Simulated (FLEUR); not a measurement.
**EuO: magnetism against the ratio c/a**

Wanted: the trend of the moments of EuO with the ratio c/a.

Calculated with FLEUR MaX-R8.1; PBE with U = 6 eV on Eu f; all-electron FLAPW, Dirac cores, scalar-relativistic bands.

### 1. The starting structure

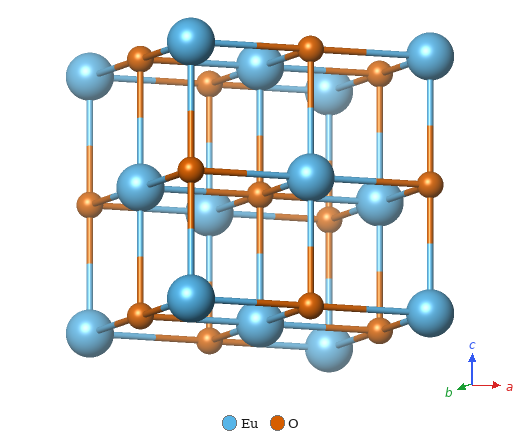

The starting structure, seen from a free direction (europium blue, oxygen orange). This picture shows the conventional cell, with its axes. Some periodic images of atoms are drawn too.

### 2. Factor 1, start ferro +

The scan starts at the cell as given. The U counters the self-interaction that shrinks the moments of a localised shell.

Lengths along (0, 0, 1) take the factor and those normal to it its inverse root, so the volume stays. Atoms keep their fractional places. Spheres, Kmax and the mesh are the same at all points, the spheres being those of the tightest cell. The file n_mmp_mat seeds the f occupations with whole cubic orbitals by Hund's first rule, so that the U acts from the first pass. inpgen writes inp.xml from crystal.txt; cutoffs, mixing, functional, smearing and local orbitals are then set in the file. The k list default-1 (kpts.xml, not shown) is a Γ-centred 8×8×8 mesh; where the ranks do not divide the number of points, some are split in two of half the weight.

inp.xml reads:

```
<?xml version="1.0" encoding="UTF-8" standalone="no"?>
<fleurInput fleurInputVersion="0.39">
   <comment>
      EuO
   </comment>
   <calculationSetup>
      <cutoffs Kmax="3.9" Gmax="11.7" GmaxXC="11.7" numbands="0"/>
      <scfLoop itmax="110" minDistance="0.0001" maxIterBroyd="15" imix="Anderson" alpha="0.05" precondParam="0.0" spinf="2.0" sdNocoIR="T"/>
      <coreElectrons ctail="T" frcor="F" kcrel="0" coretail_lmax="0"/>
      <xcFunctional name="pbe" relativisticCorrections="F"/>
      <magnetism jspins="2"/>
      <soc l_soc="F" theta="0.0" phi="0.0" spav="F"/>
      <expertModes spex="0" secvar="F"/>
      <geometryOptimization l_f="F" forcealpha="1.0" forcemix="BFGS" epsdisp="0.00001" epsforce="0.00001"/>
      <ldaU l_linMix="F" mixParam="0.05" spinf="1.0"/>
   </calculationSetup>
   <cell>
      <bzIntegration valenceElectrons="23.0" mode="hist" fermiSmearingEnergy="0.00183747">
         <kPointListSelection listName="default-1"/>
         <xi:include xmlns:xi="http://www.w3.org/2001/XInclude" href="kpts.xml"> </xi:include>
      </bzIntegration>
      <xi:include xmlns:xi="http://www.w3.org/2001/XInclude" href="sym.xml"> </xi:include>
      <bulkLattice scale="1.0">
         <bravaisMatrix>
            <row-1>    0.0000000000000000     4.8602811061649698     4.8602811061649698</row-1>
            <row-2>    4.8602811061649698     0.0000000000000000     4.8602811061649698</row-2>
            <row-3>    4.8602811061649698     4.8602811061649698     0.0000000000000000</row-3>
         </bravaisMatrix>
      </bulkLattice>
   </cell>
   <atomSpecies>
      <species name="Europium (7.000" element="Eu" atomicNumber="63">
         <mtSphere radius="2.72" gridPoints="899" logIncrement="0.015"/>
         <atomicCutoffs lmax="10" lnonsphr="8"/>
         <electronConfig flipSpins="F">
            <coreConfig>(1s1/2) (2s1/2) (2p1/2) (2p3/2) (3s1/2) (3p1/2) (3p3/2) (4s1/2) (3d3/2) (3d5/2) (4p1/2) (4p3/2) (4d3/2) (4d5/2)</coreConfig>
            <valenceConfig>(5s1/2) (5p1/2) (5p3/2) (6s1/2) (4f5/2) (4f7/2)</valenceConfig>
            <stateOccupation state="(4f5/2)" spinUp="3.0" spinDown="0.0"/>
            <stateOccupation state="(4f7/2)" spinUp="4.0" spinDown="0.0"/>
         </electronConfig>
         <energyParameters s="6" p="6" d="5" f="4"/>
         <ldaU l="3" U="6.0" J="0.0" l_amf="F"/>
         <lo type="SCLO" l="0" n="5" eDeriv="0"/>
         <lo type="SCLO" l="1" n="5" eDeriv="0"/>
      </species>
      <species name="Oxygen (O)" element="O" atomicNumber="8">
         <mtSphere radius="1.54" gridPoints="509" logIncrement="0.021"/>
         <atomicCutoffs lmax="6" lnonsphr="4"/>
         <electronConfig flipSpins="F">
            <coreConfig>(1s1/2)</coreConfig>
            <valenceConfig>(2s1/2) (2p1/2) (2p3/2)</valenceConfig>
            <stateOccupation state="(2p1/2)" spinUp="0.666667" spinDown="0.666667"/>
            <stateOccupation state="(2p3/2)" spinUp="1.333333" spinDown="1.333333"/>
         </electronConfig>
         <energyParameters s="2" p="2" d="3" f="4"/>
      </species>
   </atomSpecies>
   <atomGroups>
      <atomGroup species="Europium (7.000">
         <relPos label="                   1">.0000000000 .0000000000 .0000000000</relPos>
         <force calculate="T" relaxXYZ="TTT"/>
      </atomGroup>
      <atomGroup species="Oxygen (O)">
         <relPos label="                   2">1.000/2.000 1.000/2.000 1.000/2.000</relPos>
         <force calculate="T" relaxXYZ="TTT"/>
      </atomGroup>
   </atomGroups>
   <output dos="F" band="F" slice="F">
      <bandDOS minEnergy="-.5*Htr" maxEnergy="0.5*Htr" sigma="0.015" storeEVData="T"/>
      <plotting iplot="0" polar="F">
         <plot TwoD="T" vec1="  1.0  0.0  0.0" vec2="  0.0  1.0  0.0" vec3="  0.0  0.0  1.0" zero="  0.0  0.0  0.0" file="plot"/>
      </plotting>
      <moessbauerParams electricFieldGradient="F" isomerShift="F" coreHyperfine="F" valenceHyperfine="F"/>
   </output>
</fleurInput>
```

crystal.txt reads:

```
EuO
&input film=F cartesian=F /
0.00000000000  2.57195000000  2.57195000000
2.57195000000  0.00000000000  2.57195000000
2.57195000000  2.57195000000  0.00000000000
1.8897261246
1.0 1.0 1.0

2
63 0.00000000000  0.00000000000  0.00000000000 : 7.000
8 0.50000000000  0.50000000000  0.50000000000

&kpt div1=8 div2=8 div3=8 gamma=T /
```

The run is started by

```
$ OMP_NUM_THREADS=1 inpgen -f crystal.txt > inpgen.log  # inp.xml is then edited as shown
$ OMP_NUM_THREADS=1 mpirun -n 8 fleur_MPI > fleur.log
```

The program printed:

```text
Welcome to FLEUR        (www.flapw.de)
      MaX-Release 8.1          (www.max-centre.eu)

 ========== k-point set info ==========
 Selected k-point list: default-1
 k-point list type: mesh
 0 x 0 x 0
 Number of k points: 32

 ------------Calculation Setup---------------------------
 Number of MPI-tasks      :            8
 Number of PE/node        :            8
 Number of OMP-threads    :            1
 k-points in parallel     :            8
 pe's per k-point         :            1
 No of k-point loops      :            4
 Eigenvalue solver        :       lapack
 Number of basis functions:          271
 Approximate size of matrices (H+S) per k-point:         0.001 GB
 --------------------------------------------------------
 Iteration:     1   Distance:      19.64209663 me/bohr^3
 Iteration:     2   Distance:      16.16439802 me/bohr^3
 Iteration:     3   Distance:       6.33775210 me/bohr^3
 Iteration:     4   Distance:       5.74410188 me/bohr^3
 Iteration:     5   Distance:       3.93717546 me/bohr^3
 Iteration:     6   Distance:       0.72845508 me/bohr^3
 Iteration:     7   Distance:       0.64408821 me/bohr^3
 Iteration:     8   Distance:       0.38814777 me/bohr^3
 Iteration:     9   Distance:       0.14461885 me/bohr^3
 Iteration:    10   Distance:       0.06009605 me/bohr^3
 Iteration:    11   Distance:       0.04084225 me/bohr^3
 Iteration:    12   Distance:       0.00917252 me/bohr^3
 Iteration:    13   Distance:       0.01739688 me/bohr^3
 Iteration:    14   Distance:       0.00151205 me/bohr^3
 Iteration:    15   Distance:       0.00115249 me/bohr^3
 Iteration:    16   Distance:       0.00102225 me/bohr^3
 Iteration:    17   Distance:       0.00060380 me/bohr^3
 Iteration:    18   Distance:       0.00015380 me/bohr^3
 Iteration:    19   Distance:       0.00008320 me/bohr^3

 ********************************************************************
 Run finished successfully
 Stop message:
   all done
 ********************************************************************

--- out.xml (last complete iteration) ---
<iteration numberForCurrentRun="   19" overallNumber="   19">
         [... left out ...]
         <bandgap value="0.2812679915" units="eV"/>
         <sumValenceSingleParticleEnergies value="-0.9885947894" units="Htr"/>
         <FermiEnergy value="0.3407617133" units="Htr"/>
         <valenceDensity>
            <mtCharges spin="1">
               <mtCharge atomType="1" total="11.0375867" s="1.0369293" p="2.9190089" d="0.2096507" f="6.8652630"/>
               <mtCharge atomType="2" total="2.4156557" s="0.7640678" p="1.6491828" d="0.0020849" f="0.0002770"/>
            </mtCharges>
            <mtCharges spin="2">
               <mtCharge atomType="1" total="4.1002270" s="1.0282649" p="2.8843842" d="0.1506381" f="0.0300480"/>
               <mtCharge atomType="2" total="2.5034735" s="0.7693973" p="1.7329735" d="0.0009431" f="0.0001362"/>
            </mtCharges>
            <spinDependentCharge spin="1" total="15.0000000" interstitial="1.5467576" mtSpheres="13.4532424"/>
            <spinDependentCharge spin="2" total="8.0000000" interstitial="1.3962995" mtSpheres="6.6037005"/>
            <totalCharge value="23.0000000000"/>
         </valenceDensity>
         [... left out ...]
         <magneticMomentsInMTSpheres units="muBohr">
            <globalMagMoment atomType="1" vec="0.00000   0.00000   6.93736"/>
            <localMagMoment atomType="1" vec="0.00000   0.00000   6.93736"/>
            <globalMagMoment atomType="2" vec="0.00000   0.00000  -0.08782"/>
            <localMagMoment atomType="2" vec="0.00000   0.00000  -0.08782"/>
         </magneticMomentsInMTSpheres>
         [... left out ...]
         <totalEnergy value="   -10927.8416308244" units="Htr">
            <sumOfEigenvalues value="    -6704.5735028759">
               <coreElectrons value="-6703.5849080865"/>
               <valenceElectrons value="-0.9885947894"/>
            </sumOfEigenvalues>
            <densityCoulombPotentialIntegral value="-18250.6340046877"/>
            <densityEffectivePotentialIntegral value="-18580.2883696247"/>
            <chargeDenXCDenIntegral value="-252.3579745558"/>
            <FockExchangeEnergyValence value="0.0000000000"/>
            <FockExchangeEnergyCore value="0.0000000000"/>
         [... left out ...]
            <dftUCorrection value="-0.7423459995"/>
            <tkbTimesEntropy value="0.0000101351"/>
            <freeEnergy value="-10927.8416409594"/>
            <extrapolationTo0K value="-10927.8416358919"/>
         </totalEnergy>
         [... left out ...]
         <ldaUDensityMatrixConvergence>
            <distance spin="1" distance="0.000001"/>
            <distance spin="2" distance="0.000000"/>
         </ldaUDensityMatrixConvergence>
         <densityConvergence units="me/bohr^3">
            <chargeDensity spin="1" distance="0.0000530605"/>
            <chargeDensity spin="2" distance="0.0000400197"/>
            <overallChargeDensity distance="0.0000832030"/>
            <spinDensity distance="0.0000437178"/>
         </densityConvergence>
      </iteration>
```

Run time: 17 s. Hardware: 8 MPI ranks of Arm Neoverse N1, shared host; peak memory 0.4 GiB.

Spin moment in the muffin-tin sphere by atom:

```
atom  spin moment in the muffin-tin sphere (μB)
 Eu1                                       6.94
  O2                                      -0.09
```

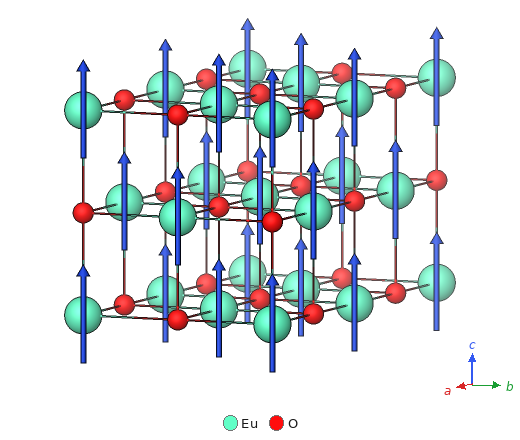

Spin moment in the muffin-tin sphere as arrows, the longest 6.94 μB. Up and down stand for the sign. Arrows give size and sign along the axis of quantisation, drawn up and down the page. 2×1×1 conventional cells are drawn. Some periodic images of atoms are drawn too.

Read from the output:

```yaml
free_energy: -297361.7197 eV
program_s_band_gap_on_this_mesh_in_a_metal_only_a_level_spacing: 0.2813 eV
magnetization: 7 μB
final_state: ferromagnetic, with opposed induced moments
```

After 19 cycles the largest moment stands at 6.94 μB.

### 3. Factor 1, start antiferro q=(0,0,1/2) +-

The k list default-1 (kpts.xml, not shown) is a Γ-centred 8×8×4 mesh.

Changes to inp.xml since step 2:

```diff
@@ -17,3 +17,3 @@
    <cell>
-      <bzIntegration valenceElectrons="23.0" mode="hist" fermiSmearingEnergy="0.00183747">
+      <bzIntegration valenceElectrons="46.0" mode="hist" fermiSmearingEnergy="0.00183747">
          <kPointListSelection listName="default-1"/>
@@ -26,3 +26,3 @@
             <row-2>    4.8602811061649698     0.0000000000000000     4.8602811061649698</row-2>
-            <row-3>    4.8602811061649698     4.8602811061649698     0.0000000000000000</row-3>
+            <row-3>    9.7205622123299396     9.7205622123299396     0.0000000000000000</row-3>
          </bravaisMatrix>
@@ -39,2 +39,16 @@
             <stateOccupation state="(4f7/2)" spinUp="4.0" spinDown="0.0"/>
+         </electronConfig>
+         <energyParameters s="6" p="6" d="5" f="4"/>
+         <ldaU l="3" U="6.0" J="0.0" l_amf="F"/>
+         <lo type="SCLO" l="0" n="5" eDeriv="0"/>
+         <lo type="SCLO" l="1" n="5" eDeriv="0"/>
+      </species>
+      <species name="Europium (-7.000" element="Eu" atomicNumber="63">
+         <mtSphere radius="2.72" gridPoints="899" logIncrement="0.015"/>
+         <atomicCutoffs lmax="10" lnonsphr="8"/>
+         <electronConfig flipSpins="F">
+            <coreConfig>(1s1/2) (2s1/2) (2p1/2) (2p3/2) (3s1/2) (3p1/2) (3p3/2) (4s1/2) (3d3/2) (3d5/2) (4p1/2) (4p3/2) (4d3/2) (4d5/2)</coreConfig>
+            <valenceConfig>(5s1/2) (5p1/2) (5p3/2) (6s1/2) (4f5/2) (4f7/2)</valenceConfig>
+            <stateOccupation state="(4f5/2)" spinUp="0.0" spinDown="3.0"/>
+            <stateOccupation state="(4f7/2)" spinUp="0.0" spinDown="4.0"/>
          </electronConfig>
@@ -62,4 +76,9 @@
       </atomGroup>
+      <atomGroup species="Europium (-7.000">
+         <relPos label="                   2">.0000000000 .0000000000 1.000/2.000</relPos>
+         <force calculate="T" relaxXYZ="TTT"/>
+      </atomGroup>
       <atomGroup species="Oxygen (O)">
-         <relPos label="                   2">1.000/2.000 1.000/2.000 1.000/2.000</relPos>
+         <relPos label="                   3">1.000/2.000 1.000/2.000 1.000/4.000</relPos>
+         <relPos label="                   4">1.000/2.000 1.000/2.000 -1.000/4.000</relPos>
          <force calculate="T" relaxXYZ="TTT"/>
```

crystal.txt reads:

```
EuO
&input film=F cartesian=F /
0.00000000000  2.57195000000  2.57195000000
2.57195000000  0.00000000000  2.57195000000
5.14390000000  5.14390000000  0.00000000000
1.8897261246
1.0 1.0 1.0

4
63 0.00000000000  0.00000000000  0.00000000000 : 7.000
63 0.00000000000  0.00000000000  0.50000000000 : -7.000
8 0.50000000000  0.50000000000  0.25000000000
8 0.50000000000  0.50000000000  0.75000000000

&kpt div1=8 div2=8 div3=4 gamma=T /
```

The program printed:

```text
[banner, memory and clock lines left out]
Welcome to FLEUR        (www.flapw.de)
      MaX-Release 8.1          (www.max-centre.eu)

 ========== k-point set info ==========
 Selected k-point list: default-1
 k-point list type: mesh
 0 x 0 x 0
 Number of k points: 80

 [... set-up left out ...]
 Iteration:     1   Distance:      19.58597391 me/bohr^3
 Iteration:     2   Distance:      16.14729392 me/bohr^3
 Iteration:     3   Distance:       6.35693913 me/bohr^3
 Iteration:     4   Distance:       5.59426414 me/bohr^3
 Iteration:     5   Distance:       4.29529428 me/bohr^3
 Iteration:     6   Distance:       1.11832677 me/bohr^3
 Iteration:     7   Distance:       0.79069344 me/bohr^3
 Iteration:     8   Distance:       0.28619140 me/bohr^3
[... lines left out ...]
 Iteration:    13   Distance:       0.00319593 me/bohr^3
 Iteration:    14   Distance:       0.00044330 me/bohr^3
 Iteration:    15   Distance:       0.00124818 me/bohr^3
 Iteration:    16   Distance:       0.00097833 me/bohr^3
 Iteration:    17   Distance:       0.00018343 me/bohr^3
 Iteration:    18   Distance:       0.00008602 me/bohr^3

 ********************************************************************
 Run finished successfully
 Stop message:
   all done
 ********************************************************************

--- out.xml (last complete iteration) ---
<iteration numberForCurrentRun="   18" overallNumber="   18">
         [... left out ...]
         <bandgap value="0.8792110549" units="eV"/>
         <sumValenceSingleParticleEnergies value="-1.9276921324" units="Htr"/>
         <FermiEnergy value="0.3267771433" units="Htr"/>
         [... left out ...]
         <magneticMomentsInMTSpheres units="muBohr">
            <globalMagMoment atomType="1" vec="0.00000   0.00000   6.92085"/>
            <globalMagMoment atomType="2" vec="0.00000   0.00000  -6.92085"/>
            <globalMagMoment atomType="3" vec="0.00000   0.00000   0.00000"/>
         </magneticMomentsInMTSpheres>
         [... left out ...]
         <totalEnergy value="   -21855.6819332352" units="Htr">
            <sumOfEigenvalues value="   -13408.8239801435">
               <coreElectrons value="-13406.8962880111"/>
               <valenceElectrons value="-1.9276921324"/>
            </sumOfEigenvalues>
         [... left out ...]
            <freeEnergy value="-21855.6819332352"/>
            <extrapolationTo0K value="-21855.6819332352"/>
         </totalEnergy>
         [... left out ...]
         <ldaUDensityMatrixConvergence>
            <distance spin="1" distance="0.000002"/>
            <distance spin="2" distance="0.000002"/>
         </ldaUDensityMatrixConvergence>
         <densityConvergence units="me/bohr^3">
            <chargeDensity spin="1" distance="0.0000502859"/>
            <chargeDensity spin="2" distance="0.0000502859"/>
            <overallChargeDensity distance="0.0000860157"/>
            <spinDensity distance="0.0000521152"/>
         </densityConvergence>
      </iteration>
```

It took 83 s on 8 MPI ranks; peak memory 0.69 GiB.

Spin moment in the muffin-tin sphere by atom:

```
atom  spin moment in the muffin-tin sphere (μB)
 Eu1                                       6.92
 Eu2                                      -6.92
  O3                                       0.00
  O4                                       0.00
```

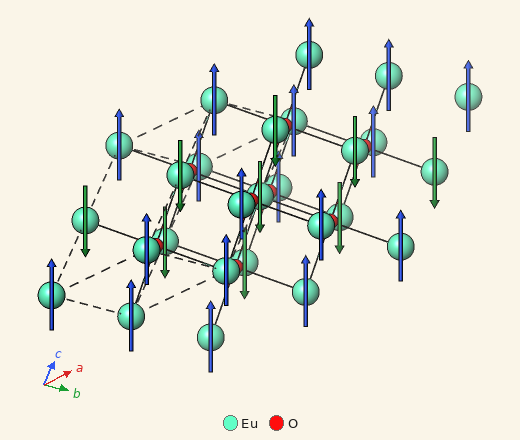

Spin moment in the muffin-tin sphere as arrows, the longest 6.92 μB. Up and down stand for the sign. Arrows give size and sign along the axis of quantisation, drawn up and down the page. The two directions have two colours. Bonds to atoms that aren't drawn are left out. 2×2×1 cells are drawn. Some periodic images of atoms are drawn too.

This step gave:

```
free energy                                                       : -594723.4028 eV
program's band gap on this mesh (in a metal only a level spacing) : 0.8792 eV
magnetization                                                     : 0 μB
final state                                                       : antiferromagnetic
```

After 18 cycles the largest moment stands at 6.92 μB.

(Part 1 of 2 ends here.)

[Logs and program files are shortened in this print: banners, set-up blocks, solver, clock and traceback lines can be left out without a mark of their own.]

[Logs are printed without paths, hosts, clocks, repeated set-up lines and the standing remarks that a program may print on its own settings, such as how far it seeks lower states.]

[Hosts, paths, dates, database ids (printed as entryN), source tags and the programs' standing remarks are cut or masked in the printed files.]

[Where a cell is said to come from a database of computed structures, the database is the Materials Project.]
